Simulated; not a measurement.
**Run report: NiGe, single-point calculation**

The run: single-point calculation of NiGe (Pnma, 8 atoms in the cell). Method and program: DFT PBEsol, scalar-relativistic, plane waves, PAW, no spin polarisation.

The structure derives from an entry of the Crystallography Open Database. It belongs to a series of runs on one base structure; here: the database's cell and atoms. Figures and captions count atoms from 1; the log counts them from 0 in places.

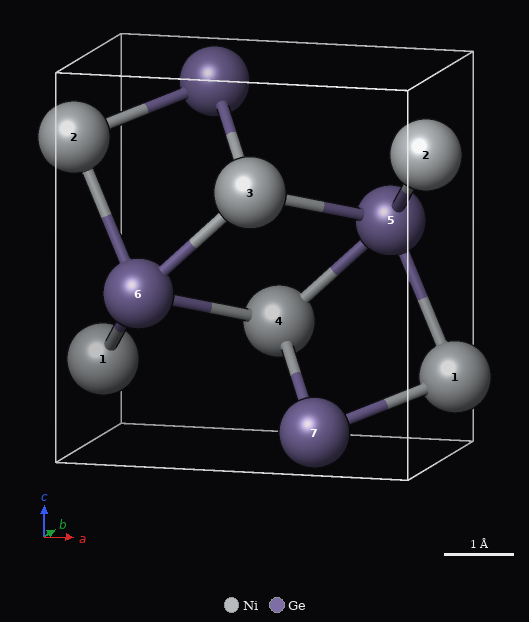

**Figure 1.** The input geometry (ball-and-stick view of the cell of the calculation, seen slightly off an axis; atoms are numbered from 1 in the order of the input). An atom can appear more than once, as a periodic image. Near neighbours in the periodic cell (some may lie outside the picture): Ni has 6 Ge at 2.33 to 2.49 Å; Ge has 6 Ni at 2.33 to 2.49 Å.

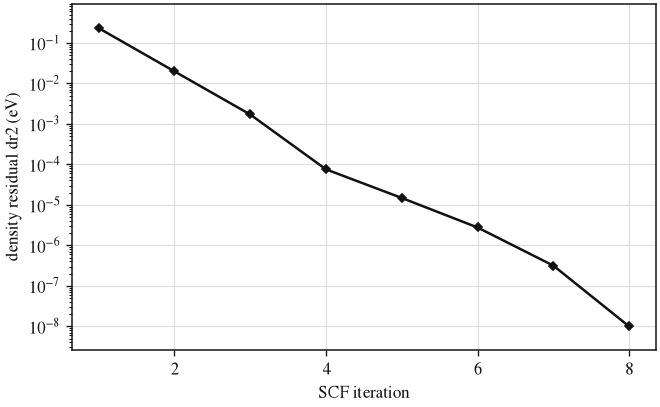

**Figure 2.** Convergence of the self-consistent field: density residual dr2 against the SCF iteration. The residual falls at every step.

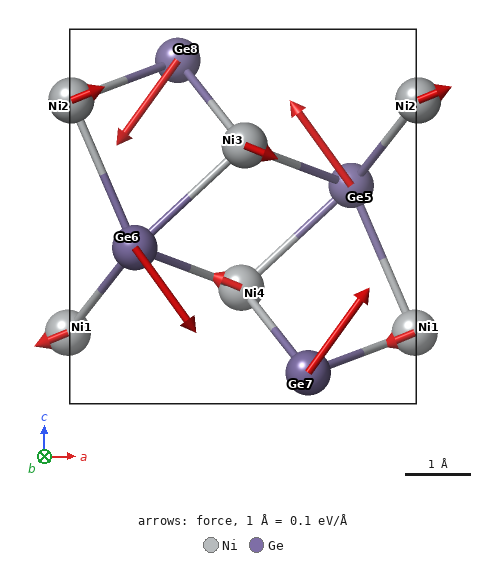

**Figure 3.** Forces on the atoms as red arrows (ball-and-stick view of the cell of the calculation, along the b axis; atoms are numbered from 1 in the order of the input). The largest act on all 4 Ge atoms (0.16 eV/Å); all 4 Ni atoms (0.06 eV/Å). The geometry is not a stationary point of this energy.

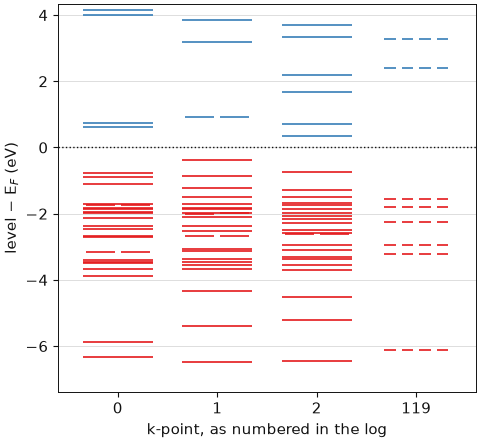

**Figure 4.** Kohn–Sham levels near the Fermi level (dotted) at the few k-points that the log prints; levels within 0.02 eV of each other stand side by side. The system is metallic on the full mesh.

The input that produced these results follows, with the program's output.

## Input file
```yaml
crystal:
  lattice:
    - [5.381, 0.0, 0.0]
    - [0.0, 3.428, 0.0]
    - [0.0, 0.0, 5.811]
  atoms:
    - { symbol: Ni, position: [0.995, 0.75, 0.19] }
    - { symbol: Ni, position: [0.005, 0.25, 0.81] }
    - { symbol: Ni, position: [0.505, 0.25, 0.69] }
    - { symbol: Ni, position: [0.495, 0.75, 0.31] }
    - { symbol: Ge, position: [0.812, 0.75, 0.583] }
    - { symbol: Ge, position: [0.188, 0.25, 0.417] }
    - { symbol: Ge, position: [0.688, 0.25, 0.083] }
    - { symbol: Ge, position: [0.312, 0.75, 0.917] }
basis:
  ecutwfc: 420
kpoints:
  mp_grid: { grid: [8, 10, 6] }
hamiltonian:
  xc: pbesol
scf:
  occupations: { method: gaussian, width: 0.1 }
output:
  forces: true
  stress: true
  eigenvalues: true
  populations: true
```

Launched with:
```bash
dft run input.yaml --threads 2 --pin off --max-ram 5120MiB --backend cpu --events-out ev --progress --plain --runs-dir out
```

## What the program printed
```
Engine: dft, x86_64-unknown-linux-gnu
Pseudopotentials: kind: paw
Pseudopotential: Ni, paw, valence charge 18, recommended cutoff 420 eV (normal), Ni.paw
Pseudopotential: Ge, paw, valence charge 14, recommended cutoff 420 eV (normal), Ge.paw
Functional definition: PBEsol
  exchange = pbesol_x
  correlation = pbesol_c
Crystal: 8 atoms, lattice volume = 107.190 Å³
Basis set: ecut = 420 eV, 2113 PW (Γ), exchange–correlation on 72×48×80 points (8 copies of the dense FFT grid, shifted against one another)
Bands: 77, of which v1, the nominal top of the filled ones, is band 64 counted from 1 (63 counted from 0)
Symmetry: 8 space group operations
Space group: Pnma (ITA 62), of the structure as read, at distance tolerance 4.8e-5 Å
k-points: 120 of 480
Non-local potential: Ni, projectors of the file, l = 0: 3, l = 1: 2, l = 2: 3, l = 3: 1
Non-local potential: Ge, projectors of the file, l = 0: 2, l = 1: 2, l = 2: 3, l = 3: 1
PAW form: soft (Blöchl's): semilocal exchange-correlation on the pseudo side does not see the compensation charge
PAW frozen core: Ni, regenerated for the run's functional, and the local potential with it (the file was generated under x = pbe(κ = 0.804, μ = 0.2195149727645171), c = pbe(β = 0.06672455060314922))
PAW frozen core: Ge, regenerated for the run's functional, and the local potential with it (the file was generated under x = pbe(κ = 0.804, μ = 0.2195149727645171), c = pbe(β = 0.06672455060314922))
PAW one-centre angular grid: Ni, 590 points (default); XC on 64 Gauss nodes
PAW one-centre angular grid: Ge, 590 points (default); XC on 64 Gauss nodes
Initial density: superposition of atomic densities (neutral atoms: chi_scale 0, normalization atom), corrected by the library's trained network
Initial wavefunctions: pseudopotential atomic-orbital guess
Functional: x = pbesol(κ = 0.804, μ = 0.12345679012345678), c = pbesol(β = 0.046)
SCF iter   1: F=—  HF=-40236.859154 eV  |F-HF|=—  |Δ(HF+E_count)|=         —  Δρ=1.91e-2  dr2=2.33e-1  ethr=1.77e-3  ⟨swp⟩=5.2  Hψ=29620  notcnv=0  defer=231
preconditioner: auto → Kerker (q_TF=auto, 2.810 Å⁻¹)  [metal: Δε(μ)=0.004 eV  Ē_g=16.795 eV  σ=0.100 eV  W_gap=0.02  n_scr=38 (ndim 8)  ℏωp=35.1 eV  f_vac=0.000  D(μ)=2.55/eV (n_scr^D=10)]
SCF iter   2: F=—  HF=-40236.829829 eV  |F-HF|=—  |Δ(HF+E_count)|=   2.93e-2  Δρ=5.19e-3  dr2=1.99e-2  ethr=1.82e-4  ⟨swp⟩=2.8  Hψ=16872  notcnv=0  defer=645
SCF iter   3: F=—  HF=-40236.827535 eV  |F-HF|=—  |Δ(HF+E_count)|=   2.29e-3  Δρ=1.35e-3  dr2=1.71e-3  ethr=1.55e-5  ⟨swp⟩=1.2  Hψ=8750  notcnv=0  defer=645
SCF iter   4: F=—  HF=-40236.827221 eV  |F-HF|=—  |Δ(HF+E_count)|=   3.15e-4  Δρ=2.38e-4  dr2=7.54e-5  ethr=1.34e-6  ⟨swp⟩=2.7  Hψ=15585  notcnv=0  defer=645
SCF iter   5: F=—  HF=-40236.827248 eV  |F-HF|=—  |Δ(HF+E_count)|=   2.75e-5  Δρ=1.49e-4  dr2=1.48e-5  ethr=5.89e-8  ⟨swp⟩=2.0  Hψ=14613  notcnv=0  defer=645
SCF iter   6: F=—  HF=-40236.827249 eV  |F-HF|=—  |Δ(HF+E_count)|=   1.03e-6  Δρ=4.61e-5  dr2=2.76e-6  ethr=1.15e-8  ⟨swp⟩=2.0  Hψ=11049  notcnv=0  defer=645
SCF iter   7: F=—  HF=-40236.827249 eV  |F-HF|=—  |Δ(HF+E_count)|=   4.84e-7  Δρ=1.33e-5  dr2=3.15e-7  ethr=2.16e-9  ⟨swp⟩=2.1  Hψ=11491  notcnv=0  defer=645
SCF iter   8: F=-40236.827249 eV  HF=-40236.827249 eV  |F-HF|=4.03e-9  |Δ(HF+E_count)|=   7.29e-8  Δρ=2.90e-6  dr2=9.92e-9  ethr=7.81e-11  ⟨swp⟩=8.7  Hψ=40344  notcnv=0
SCF 1 converged in 8 iterations: F = -40236.827249 eV  dr2 = 9.92e-9
  greatest PAW one-centre occupation: 1.001 electrons in one spin orbital (limit 2), on the Ni atom at site 3 (counted from 0), in its partial waves of l = 1
SCF converged after 8 iterations
Free energy (F): -40236.827249 eV
Harris-Foulkes:  -40236.827249 eV  (|F-HF|=4.03e-9)
Internal energy: -40236.814437 eV  (E = F + TS)
E sigma→0 (E₀):  -40236.820843 eV
Entropy (-TS):   -0.012811 eV (-1.601 meV/atom)
Fermi energy:    15.371196 eV
--- Per-component energies (eV) ---
  E_band       = -1582.429896
  E_kinetic    = 1590.689509
  E_local      = -23418.528369  (includes V_loc(G=0)·N_el)
  E_nonlocal   = 4235.856265
  E_hartree    = 10039.508295
  E_xc         = -642.531735
  E_vxc        = -702.633504  (∫ρ·V_xc dr)
  E_paw        = -14307.112575  (= ΣΔE_a)
  E_vpaw       = -3366.838149  (= ΣTr[D̂ρ^β])
  E_aug_tail   = 0.003357  (compensation charges beyond the density's cutoff)
  E_ewald      = -17739.160084
  E_core_change = 4.460900  (= ΣΔE_core)
  E_smearing   = -0.012811  (= −TS)
  E_closure    = 0.000000  (closes the sum)
  Σ components = -40236.827249   (vs F -40236.827249, Δ=0.00e0)
--- Forces (eV/Å), atoms counted from 1 ---
  atom   1  Ni    -0.05245195     0.00000000    -0.02139609
  atom   2  Ni     0.05245195     0.00000000     0.02139609
  atom   3  Ni     0.05245195     0.00000000    -0.02139609
  atom   4  Ni    -0.05245195     0.00000000     0.02139609
  atom   5  Ge    -0.09551176     0.00000000     0.13245056
  atom   6  Ge     0.09551176     0.00000000    -0.13245056
  atom   7  Ge     0.09551176     0.00000000     0.13245056
  atom   8  Ge    -0.09551176     0.00000000    -0.13245056
  max |Σ_I F_I| component: 0.00e0 eV/Å
--- Stress (GPa, compression-positive) ---
       -3.400711       0.000000       0.000000
        0.000000      -3.338200       0.000000
        0.000000       0.000000      -3.015338
  P = ⅓ Tr σ = -3.2514 GPa (-32.514 kbar)
--- Band table (eV; the first three rows and the last of 120) ---
  k-point 0: bands = ["-87.8755", "-87.8733", "-87.8730", "-87.8708", "-48.4734", "-48.4704", "-48.4593", "-48.4523", "-48.4403", "-48.4383", "-48.4118", "-48.4102", "-48.4098", "-48.4071", "-48.3999", "-48.3968", "-9.3026", "-9.2914", "-9.2797", "-9.2784", "-9.2554", "-9.2402", "-9.2386", "-9.2349", "-9.2253", "-9.2236", "-9.2215", "-9.2120", "-9.2079", "-9.2077", "-9.2008", "-9.1950", "-9.1941", "-9.1881", "-9.1864", "-9.1862", "2.3417", "5.4466", "6.7218", "6.8419", "9.0350", "9.5071", "11.4797", "11.6960", "11.8672", "11.9179", "11.9675", "12.2081", "12.2145", "12.6577", "12.6876", "12.9070", "12.9915", "13.2259", "13.3917", "13.4242", "13.5036", "13.5551", "13.6221", "13.6330", "13.6658", "14.2717", "14.4801", "14.6139", "15.9802", "16.0972", "19.3829", "19.5286", "19.7950", "20.0641", "20.1663", "21.2030", "22.0360", "22.1160", "22.3946", "22.8953", "24.5440"]
  k-point 1: bands = ["-87.8754", "-87.8738", "-87.8725", "-87.8709", "-48.4732", "-48.4706", "-48.4588", "-48.4528", "-48.4401", "-48.4384", "-48.4116", "-48.4101", "-48.4099", "-48.4074", "-48.3996", "-48.3970", "-9.3019", "-9.2921", "-9.2792", "-9.2782", "-9.2550", "-9.2425", "-9.2371", "-9.2330", "-9.2261", "-9.2230", "-9.2213", "-9.2110", "-9.2096", "-9.2070", "-9.1996", "-9.1966", "-9.1958", "-9.1876", "-9.1867", "-9.1862", "2.4595", "4.9433", "6.8992", "7.0366", "8.8906", "9.9854", "11.0358", "11.6977", "11.8153", "11.9043", "11.9944", "12.2399", "12.3002", "12.6906", "12.6980", "12.8563", "12.9990", "13.2764", "13.3664", "13.3788", "13.4013", "13.5124", "13.5494", "13.6571", "13.8656", "14.1372", "14.5033", "14.9847", "16.2878", "16.2930", "18.5498", "19.2346", "19.7599", "19.8692", "20.1928", "21.2072", "22.0552", "22.2920", "22.7274", "22.9759", "24.4419"]
  k-point 2: bands = ["-87.8752", "-87.8743", "-87.8720", "-87.8711", "-48.4727", "-48.4711", "-48.4576", "-48.4542", "-48.4397", "-48.4387", "-48.4113", "-48.4103", "-48.4096", "-48.4081", "-48.3990", "-48.3974", "-9.2997", "-9.2941", "-9.2782", "-9.2778", "-9.2537", "-9.2467", "-9.2346", "-9.2284", "-9.2279", "-9.2218", "-9.2210", "-9.2144", "-9.2083", "-9.2057", "-9.2001", "-9.1996", "-9.1961", "-9.1883", "-9.1869", "-9.1863", "2.8087", "4.1186", "7.0556", "7.3094", "8.9274", "10.1700", "10.8597", "11.6818", "11.8198", "11.9981", "12.0548", "12.2748", "12.4396", "12.7561", "12.7596", "12.7792", "12.8930", "13.0759", "13.2223", "13.2919", "13.3827", "13.5216", "13.6262", "13.6915", "13.8830", "14.0906", "14.6406", "15.7179", "16.0817", "17.0411", "17.5646", "18.7021", "19.0860", "20.0153", "20.7514", "21.1966", "21.9329", "22.2262", "22.7940", "23.1843", "24.1153"]
  k-point 119: bands = ["-87.8730", "-87.8730", "-87.8730", "-87.8730", "-48.4642", "-48.4642", "-48.4642", "-48.4642", "-48.4257", "-48.4257", "-48.4257", "-48.4257", "-48.4045", "-48.4045", "-48.4045", "-48.4045", "-9.2833", "-9.2833", "-9.2833", "-9.2833", "-9.2443", "-9.2443", "-9.2443", "-9.2443", "-9.2137", "-9.2137", "-9.2137", "-9.2137", "-9.2011", "-9.2011", "-9.2011", "-9.2011", "-9.1865", "-9.1865", "-9.1865", "-9.1865", "6.3828", "6.3828", "6.3828", "6.3828", "9.2632", "9.2632", "9.2632", "9.2632", "12.1654", "12.1654", "12.1654", "12.1654", "12.4321", "12.4321", "12.4321", "12.4321", "13.1313", "13.1313", "13.1313", "13.1313", "13.5656", "13.5656", "13.5656", "13.5656", "13.8122", "13.8122", "13.8122", "13.8122", "17.7823", "17.7823", "17.7823", "17.7823", "18.6353", "18.6353", "18.6353", "18.6353", "21.3674", "21.3674", "21.3674", "21.3674", "22.4171"]
--- Löwdin populations: 8 sites ---
  site symbol       q [e]
     0     Ni     17.4721
     1     Ni     17.4721
     2     Ni     17.4721
     3     Ni     17.4721
     4     Ge     14.3475
     5     Ge     14.3475
     6     Ge     14.3475
     7     Ge     14.3475
  spilling = 0.005639 (of n_electrons = 128.000000)
```

## File populations.tsv
```
# site	symbol	l	j	q
# orbitals = lowdin
# n_electrons = 128.000000
# spilling = 0.005639
0	Ni	0_3S	-	1.988784
0	Ni	0_4S	-	0.553544
0	Ni	1_3P	-	5.993615
0	Ni	2_3D	-	8.936154
1	Ni	0_3S	-	1.988784
1	Ni	0_4S	-	0.553544
1	Ni	1_3P	-	5.993615
1	Ni	2_3D	-	8.936154
2	Ni	0_3S	-	1.988784
2	Ni	0_4S	-	0.553544
2	Ni	1_3P	-	5.993615
2	Ni	2_3D	-	8.936154
3	Ni	0_3S	-	1.988784
3	Ni	0_4S	-	0.553544
3	Ni	1_3P	-	5.993615
3	Ni	2_3D	-	8.936154
4	Ge	0_4S	-	1.531086
4	Ge	1_4P	-	2.818713
4	Ge	2_3D	-	9.997665
5	Ge	0_4S	-	1.531086
5	Ge	1_4P	-	2.818713
5	Ge	2_3D	-	9.997665
6	Ge	0_4S	-	1.531086
6	Ge	1_4P	-	2.818713
6	Ge	2_3D	-	9.997665
7	Ge	0_4S	-	1.531086
7	Ge	1_4P	-	2.818713
7	Ge	2_3D	-	9.997665
```

## Summary

- outcome: converged
- space group (tolerance 0.01 Å): Pnma (62)
- electrons treated: 128
- free energy: −40236.8272 eV
- Fermi energy: 15.371 eV
- gap on the k-point mesh: none (metallic)
- pressure: −3.25 GPa
- largest force (length of the vector): 0.163 eV/Å
- hardware: 2 threads of Oxide Virtual Turin-like (Zen 5), 32 GiB of memory available, shared host
- wall time: 27 s (CPU time 52 s)
- peak memory: 0.94 GiB

## Notes

The run has no spin polarisation, so a magnetic state may lie lower.
